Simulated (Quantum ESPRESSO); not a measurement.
# Angle-resolved view of bilayer T-SnS2, part 7 of 12

Wanted: the bands by layer, the work function or ionisation potential, and valence spectra of bilayer T-SnS2.

Quantum ESPRESSO 7.5; DFT, PBEsol, plane waves, ultrasoft GBRV pseudopotentials, scalar-relativistic (the session's first sound run).

So far. Step 5 (Planar potential and vacuum level): The two faces' values are one reading in the middle of a slightly sloping vacuum; the faces differ by about 0.06 eV. Step 9 (With spin–orbit coupling: planar potential): The two faces' values are one reading in the middle of a slightly sloping vacuum; the faces differ by about 0.06 eV.

### Step 10. With spin–orbit coupling

Level of this step: DFT, PBEsol, plane waves, norm-conserving PseudoDojo pseudopotentials, with spin-orbit coupling (Quantum ESPRESSO).

The bands are solved at chosen points on the fixed potential.

Contents of bands.in:

```
&control
  calculation = 'bands'
  prefix = 'pes'
  outdir = './tmp'
  pseudo_dir = './pp'
  verbosity = 'high'
/
&system
  ibrav = 0
  nat = 6
  ntyp = 2
  ecutwfc = 72.0
  ecutrho = 288.0
  occupations = 'smearing'
  nbnd = 68
  smearing = 'fd'
  degauss = 0.00147
  noncolin = .true.
  lspinorb = .true.
/
&electrons
  conv_thr = 6e-09
  mixing_beta = 0.3
  electron_maxstep = 120
  mixing_mode = 'local-TF'
  diago_full_acc = .true.
/
ATOMIC_SPECIES
S 32.0600 S.upf
Sn 118.7100 Sn.upf
CELL_PARAMETERS angstrom
 3.624150320 0.000000000 0.000000000
 -1.812075160 3.138606250 0.000000000
 0.000000000 0.000000000 24.091538590
ATOMIC_POSITIONS crystal
S 0.333333330 0.666666670 0.677951530
Sn 0.666666670 0.333333330 0.616706850
S 0.000000000 0.000000000 0.555342440
S 0.666666670 0.333333330 0.444632440
Sn 0.333333330 0.666666670 0.383360250
S 0.000000000 0.000000000 0.322020940
K_POINTS crystal
61
 0.33333333 0.33333333 0.00000000 1
 0.31666667 0.31666667 0.00000000 1
 0.30000000 0.30000000 0.00000000 1
 0.28333333 0.28333333 0.00000000 1
 0.26666667 0.26666667 0.00000000 1
 0.25000000 0.25000000 0.00000000 1
 ! [... 53 more points ...]
 0.34166667 0.31666667 0.00000000 1
 0.33333333 0.33333333 0.00000000 1
```

Command:

```sh
> OMP_NUM_THREADS=1 mpirun -n 8 pw.x -nk 8 -in bands.in > bands.out
```

Log:

```text
[banner, memory and clock lines left out]
Program PWSCF v.7.5 starts

          URL

     Atomic positions and unit cell read from directory:
     ./tmp/pes.save/

     Message from routine setup:
     using ibrav=0 with symmetry is DISCOURAGED, use correct ibrav instead

     G-vector sticks info

     bravais-lattice index     =            0
     lattice parameter (alat)  =       6.8487  a.u.
     unit-cell volume          =    1849.2864 (a.u.)^3
     number of atoms/cell      =            6
     number of atomic types    =            2
     number of electrons       =        52.00
     number of Kohn-Sham states=           68
     kinetic-energy cutoff     =      72.0000  Ry
     charge density cutoff     =     288.0000  Ry
     Exchange-correlation= PBESOL
                           (   1   4  10   8   0   0   0)
     Non magnetic calculation with spin-orbit

     celldm(1)=   6.848652  celldm(2)=   0.000000  celldm(3)=   0.000000
     celldm(4)=   0.000000  celldm(5)=   0.000000  celldm(6)=   0.000000

     crystal axes: (cart. coord. in units of alat)
               a(1) = (   1.000000   0.000000   0.000000 )
               a(2) = (  -0.500000   0.866025   0.000000 )
               a(3) = (   0.000000   0.000000   6.647500 )

     reciprocal axes: (cart. coord. in units 2 pi/alat)
               b(1) = (  1.000000  0.577350 -0.000000 )
               b(2) = (  0.000000  1.154701  0.000000 )
               b(3) = (  0.000000 -0.000000  0.150432 )

     PseudoPot. # 1 for S  read from file:
     ./pp/S.upf
     Pseudo is Norm-conserving + core correction, Zval =  6.0
     Generated using ONCVPSP code by D. R. Hamann
     Using radial grid of 1146 points, 10 beta functions with:
                l(1) =   0
                l(2) =   0
                l(3) =   1
                l(4) =   1
                l(5) =   1
                l(6) =   1
                l(7) =   2
                l(8) =   2
                l(9) =   2
               l(10) =   2

     PseudoPot. # 2 for Sn read from file:
     ./pp/Sn.upf
     Pseudo is Norm-conserving + core correction, Zval = 14.0
     Generated using ONCVPSP code by D. R. Hamann
     Using radial grid of 1648 points, 10 beta functions with:
                l(1) =   0
                l(2) =   0
                l(3) =   1
                l(4) =   1
                l(5) =   1
                l(6) =   1
                l(7) =   2
                l(8) =   2
                l(9) =   2
               l(10) =   2

     atomic species   valence    mass     pseudopotential
     S                 6.00    32.06000     S ( 1.00)
     Sn               14.00   118.71000     Sn( 1.00)

      6 Sym. Ops. (no inversion) found

                                    s                        frac. trans.

      isym =  1     identity

 cryst.   s( 1) = (     1          0          0      )
                  (     0          1          0      )
                  (     0          0          1      )

 cart.    s( 1) = (  1.0000000 -0.0000000  0.0000000 )
                  (  0.0000000  1.0000000  0.0000000 )
                  (  0.0000000  0.0000000  1.0000000 )

      isym =  2     120 deg rotation - cryst. axis [0,0,1]

 cryst.   s( 2) = (     0          1          0      )
                  (    -1         -1          0      )
                  (     0          0          1      )

 cart.    s( 2) = ( -0.5000000 -0.8660254  0.0000000 )
                  (  0.8660254 -0.5000000  0.0000000 )
                  (  0.0000000  0.0000000  1.0000000 )

      isym =  3     120 deg rotation - cryst. axis [0,0,-1]

 cryst.   s( 3) = (    -1         -1          0      )
                  (     1          0          0      )
                  (     0          0          1      )

 cart.    s( 3) = ( -0.5000000  0.8660254  0.0000000 )
                  ( -0.8660254 -0.5000000  0.0000000 )
                  (  0.0000000  0.0000000  1.0000000 )

      isym =  4     inv. 180 deg rotation - cart. axis [1,0,0]

 cryst.   s( 4) = (    -1          0          0      )
                  (     1          1          0      )
                  (     0          0          1      )

 cart.    s( 4) = ( -1.0000000  0.0000000  0.0000000 )
                  (  0.0000000  1.0000000  0.0000000 )
                  (  0.0000000  0.0000000  1.0000000 )

      isym =  5     inv. 180 deg rotation - cryst. axis [0,1,0]

 cryst.   s( 5) = (     1          1          0      )
                  (     0         -1          0      )
                  (     0          0          1      )

 cart.    s( 5) = (  0.5000000  0.8660254  0.0000000 )
                  (  0.8660254 -0.5000000  0.0000000 )
                  (  0.0000000  0.0000000  1.0000000 )

      isym =  6     inv. 180 deg rotation - cryst. axis [1,1,0]

 cryst.   s( 6) = (     0         -1          0      )
                  (    -1          0          0      )
                  (     0          0          1      )

 cart.    s( 6) = (  0.5000000 -0.8660254  0.0000000 )
                  ( -0.8660254 -0.5000000  0.0000000 )
                  (  0.0000000  0.0000000  1.0000000 )

   Cartesian axes

     site n.     atom                  positions (alat units)
         1        S      tau(   1) = (  -0.0000000   0.5773503   4.5066827  )
         2        Sn     tau(   2) = (   0.5000000   0.2886751   4.0995587  )
         3        S      tau(   3) = (   0.0000000   0.0000000   3.6916388  )
         4        S      tau(   4) = (   0.5000000   0.2886751   2.9556941  )
         5        Sn     tau(   5) = (  -0.0000000   0.5773503   2.5483872  )
         6        S      tau(   6) = (   0.0000000   0.0000000   2.1406341  )

   Crystallographic axes

     site n.     atom                  positions (cryst. coord.)
         1        S      tau(   1) = (  0.3333333  0.6666667  0.6779515  )
         2        Sn     tau(   2) = (  0.6666667  0.3333333  0.6167068  )
         3        S      tau(   3) = (  0.0000000  0.0000000  0.5553424  )
         4        S      tau(   4) = (  0.6666667  0.3333333  0.4446324  )
         5        Sn     tau(   5) = (  0.3333333  0.6666667  0.3833603  )
         6        S      tau(   6) = (  0.0000000  0.0000000  0.3220209  )

     number of k points=    61  Fermi-Dirac smearing, width (Ry)=  0.0015
                       cart. coord. in units 2pi/alat
        k(    1) = (   0.3333333   0.5773503   0.0000000), wk =   0.0163934
        k(    2) = (   0.3166667   0.5484828   0.0000000), wk =   0.0163934
        k(    3) = (   0.3000000   0.5196152   0.0000000), wk =   0.0163934
        k(    4) = (   0.2833333   0.4907477   0.0000000), wk =   0.0163934
        k(    5) = (   0.2666667   0.4618802   0.0000000), wk =   0.0163934
        k(    6) = (   0.2500000   0.4330127   0.0000000), wk =   0.0163934
        k(    7) = (   0.2333333   0.4041452   0.0000000), wk =   0.0163934
        k(    8) = (   0.2166667   0.3752777   0.0000000), wk =   0.0163934
        k(    9) = (   0.2000000   0.3464102   0.0000000), wk =   0.0163934
        k(   10) = (   0.1833333   0.3175426   0.0000000), wk =   0.0163934
        k(   11) = (   0.1666667   0.2886751   0.0000000), wk =   0.0163934
        k(   12) = (   0.1500000   0.2598076   0.0000000), wk =   0.0163934
        k(   13) = (   0.1333333   0.2309401   0.0000000), wk =   0.0163934
        k(   14) = (   0.1166667   0.2020726   0.0000000), wk =   0.0163934
        k(   15) = (   0.1000000   0.1732051   0.0000000), wk =   0.0163934
        k(   16) = (   0.0833333   0.1443376   0.0000000), wk =   0.0163934
[...]
cryst. coord.
[...]
k(   54) = (   0.3916667   0.2166667   0.0000000), wk =   0.0163934
        k(   55) = (   0.3833333   0.2333333   0.0000000), wk =   0.0163934
        k(   56) = (   0.3750000   0.2500000   0.0000000), wk =   0.0163934
        k(   57) = (   0.3666667   0.2666667   0.0000000), wk =   0.0163934
        k(   58) = (   0.3583333   0.2833333   0.0000000), wk =   0.0163934
        k(   59) = (   0.3500000   0.3000000   0.0000000), wk =   0.0163934
        k(   60) = (   0.3416667   0.3166667   0.0000000), wk =   0.0163934
        k(   61) = (   0.3333333   0.3333333   0.0000000), wk =   0.0163934

     Dense  grid:   152783 G-vectors     FFT dimensions: (  40,  40, 250)

     Dynamical RAM for                 wfc:      39.59 MB

     Dynamical RAM for     wfc (w. buffer):      39.59 MB

     Dynamical RAM for           str. fact:       4.66 MB

     Dynamical RAM for           local pot:       0.00 MB

     Dynamical RAM for          nlocal pot:      59.39 MB

     Dynamical RAM for                qrad:       7.14 MB

     Dynamical RAM for          rho,v,vnew:      64.60 MB

     Dynamical RAM for           G-vectors:       9.91 MB

     Dynamical RAM for          h,s,v(r/c):       0.85 MB

     Dynamical RAM for          <psi|beta>:       0.42 MB

     Dynamical RAM for                 psi:      79.19 MB

     Dynamical RAM for                hpsi:      79.19 MB

     Dynamical RAM for      wfcinit/wfcrot:      59.50 MB

     The potential is recalculated from file :
     ./tmp/pes.save/charge-density

     Starting wfcs are   68 randomized atomic wfcs

     Band Structure Calculation
     Davidson diagonalization with overlap

     Computing kpt #:     1  of     8 on this pool

     Computing kpt #:     2  of     8 on this pool

     Computing kpt #:     3  of     8 on this pool

     Computing kpt #:     4  of     8 on this pool

     Computing kpt #:     5  of     8 on this pool

     Computing kpt #:     6  of     8 on this pool

     Computing kpt #:     7  of     8 on this pool

     Computing kpt #:     8  of     8 on this pool

     ethr =  1.15E-11,  avg # of iterations = 55.4

     End of band structure calculation

          k = 0.3333 0.5774 0.0000 ( 19023 PWs)   bands (ev):

   -21.5281 -21.5281 -21.5181 -21.5181 -21.4924 -21.4921 -21.4814 -21.4812
   -20.5153 -20.5152 -20.5055 -20.5055 -20.4789 -20.4786 -20.4699 -20.4694
   -20.4408 -20.4408 -20.4043 -20.4043 -11.4249 -11.4064 -11.3978 -11.3789
   -11.3672 -11.3478 -11.3310 -11.3121  -7.3013  -7.3012  -7.2636  -7.2634
    -4.2099  -4.1936  -4.1261  -4.0332  -4.0168  -3.9871  -3.7798  -3.7666
    -3.5458  -3.4777  -3.4748  -3.4415  -1.3443  -1.3302  -0.9997  -0.9900
    -0.9827  -0.9744  -0.5619  -0.5526   2.4384   2.4410   2.5318   2.5341
     5.4387   5.4727   5.6303   5.7789   5.8455   5.9352   6.4122   6.4443
     7.3916   7.4145   7.4907   7.4943

          k = 0.3167 0.5485 0.0000 ( 19011 PWs)   bands (ev):

   -21.5286 -21.5285 -21.5178 -21.5177 -21.4928 -21.4925 -21.4810 -21.4809
   -20.5168 -20.5167 -20.5040 -20.5040 -20.4804 -20.4802 -20.4682 -20.4679
   -20.4408 -20.4407 -20.4043 -20.4042 -11.4908 -11.4832 -11.4418 -11.4363
   -11.3162 -11.3096 -11.2851 -11.2777  -7.2882  -7.2880  -7.2472  -7.2470
    -4.2630  -4.2355  -4.1259  -4.0596  -3.9570  -3.9426  -3.8341  -3.7981
    -3.5231  -3.4484  -3.3710  -3.3269  -1.3819  -1.3679  -0.9933  -0.9893
    -0.9533  -0.9467  -0.5584  -0.5488   2.4341   2.4373   2.5338   2.5364
     5.4106   5.4545   5.6234   5.7650   5.8783   5.9643   6.4027   6.4334
     7.3463   7.3680   7.4428   7.4564

          k = 0.3000 0.5196 0.0000 ( 19019 PWs)   bands (ev):

[...]
7.2347   7.2535   7.3379   7.3550

          k = 0.2833 0.4907 0.0000 ( 19031 PWs)   bands (ev):

[...]
7.0924   7.1046   7.2089   7.2194

          k = 0.2667 0.4619 0.0000 ( 19063 PWs)   bands (ev):

[...]
6.9432   6.9462   7.0703   7.0717

          k = 0.2500 0.4330 0.0000 ( 19049 PWs)   bands (ev):

[...]
6.7920   6.8000   6.9214   6.9358

          k = 0.2333 0.4041 0.0000 ( 19059 PWs)   bands (ev):

[...]
6.6486   6.6708   6.7781   6.8095

          k = 0.2167 0.3753 0.0000 ( 19053 PWs)   bands (ev):

[...]
6.5180   6.5666   6.6510   6.7001

          k = 0.2000 0.3464 0.0000 ( 19071 PWs)   bands (ev):

[...]
6.3937   6.4577   6.5870   6.6234

          k = 0.1833 0.3175 0.0000 ( 19071 PWs)   bands (ev):

[...]
6.2702   6.3248   6.5436   6.6034

          k = 0.1667 0.2887 0.0000 ( 19079 PWs)   bands (ev):

[...]
6.1661   6.2077   6.4918   6.5891

          k = 0.1500 0.2598 0.0000 ( 19063 PWs)   bands (ev):

[...]
6.1068   6.1345   6.4177   6.5432

          k = 0.1333 0.2309 0.0000 ( 19039 PWs)   bands (ev):

[...]
6.0798   6.1027   6.3044   6.4458

          k = 0.1167 0.2021 0.0000 ( 19047 PWs)   bands (ev):

[...]
6.0311   6.0693   6.1561   6.2919

          k = 0.1000 0.1732 0.0000 ( 19057 PWs)   bands (ev):

[...]
5.9042   5.9819   6.0045   6.0987

          k = 0.0833 0.1443 0.0000 ( 19073 PWs)   bands (ev):

[...]
5.7283   5.8217   5.8494   5.8990

[...]
6.1792   6.2451   6.5566   6.7599

          k = 0.4083 0.4474 0.0000 ( 19034 PWs)   bands (ev):

[...]
6.3168   6.3525   6.6265   6.8281

          k = 0.4000 0.4619 0.0000 ( 19032 PWs)   bands (ev):

[...]
6.4828   6.5008   6.7264   6.9119

          k = 0.3917 0.4763 0.0000 ( 19040 PWs)   bands (ev):

[...]
6.6613   6.6760   6.8523   7.0100

          k = 0.3833 0.4907 0.0000 ( 19038 PWs)   bands (ev):

[...]
6.8393   6.8563   6.9909   7.1152

          k = 0.3750 0.5052 0.0000 ( 19053 PWs)   bands (ev):

[...]
7.0060   7.0231   7.1292   7.2185

          k = 0.3667 0.5196 0.0000 ( 19043 PWs)   bands (ev):

[...]
7.1496   7.1642   7.2550   7.3122

          k = 0.3583 0.5340 0.0000 ( 19033 PWs)   bands (ev):

   -21.5292 -21.5291 -21.5173 -21.5172 -21.4934 -21.4931 -21.4805 -21.4804
   -20.5185 -20.5185 -20.5023 -20.5023 -20.4822 -20.4820 -20.4664 -20.4661
   -20.4406 -20.4406 -20.4041 -20.4041 -11.5189 -11.5122 -11.4678 -11.4641
   -11.3066 -11.3005 -11.2726 -11.2675  -7.2773  -7.2771  -7.2372  -7.2370
    -4.2638  -4.2445  -4.1963  -4.1699  -3.9431  -3.9146  -3.7770  -3.7560
    -3.5018  -3.4709  -3.2312  -3.2152  -1.3908  -1.3763  -1.0428  -1.0368
    -0.8928  -0.8886  -0.5568  -0.5472   2.4291   2.4314   2.5175   2.5193
     5.4184   5.4672   5.5868   5.7027   5.9282   5.9758   6.3905   6.4138
     7.2604   7.2755   7.3578   7.3905

          k = 0.3500 0.5485 0.0000 ( 19013 PWs)   bands (ev):

[... further rows ...]
```

Elapsed: 7.1 min, on 8 MPI ranks of Arm Neoverse V2, shared host.

This step gave:

```yaml
gap_on_the_path: 1.338 eV
least_direct_gap_on_the_path: 1.590 eV
valence_top_on_path: 0.0135 eV
```

Electronic bands along the path, in eV, zero at the valence-band maximum; v1 is the highest filled band, c1 the lowest empty one:

```csv
point,v4,v3,v2,v1,c1,c2,c3,c4
K,-0.86,-0.86,-0.44,-0.43,2.56,2.56,2.65,2.65
Γ,-0.14,-0.14,-0.10,-0.10,2.24,2.24,3.01,3.01
M,-0.51,-0.51,-0.24,-0.24,1.35,1.35,1.66,1.66
K,-0.86,-0.86,-0.44,-0.43,2.56,2.56,2.65,2.65
```

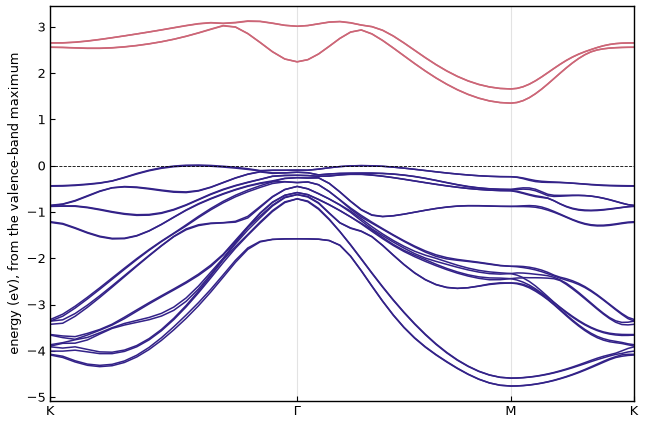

Electronic bands along the path; lines of filled and empty bands in two colours.

On this path the gap is indirect, 1.34 eV, with the valence top between K and Γ and the conduction bottom at M. The least direct gap is 1.59 eV.

[end of part 7 of 12]

[Logs are printed without paths, hosts, clocks, repeated set-up lines and the standing remarks that a program may print on its own settings, such as how far it seeks lower states.]

[Hosts, paths, dates, database ids (printed as entryN), source tags and the programs' standing remarks are cut or masked in the printed files.]

[Maps of the electrostatic potential energy from the unnamed code leave out the sawtooth potential of an applied field or a dipole correction, so their vacuum need not be flat; work functions include it.]
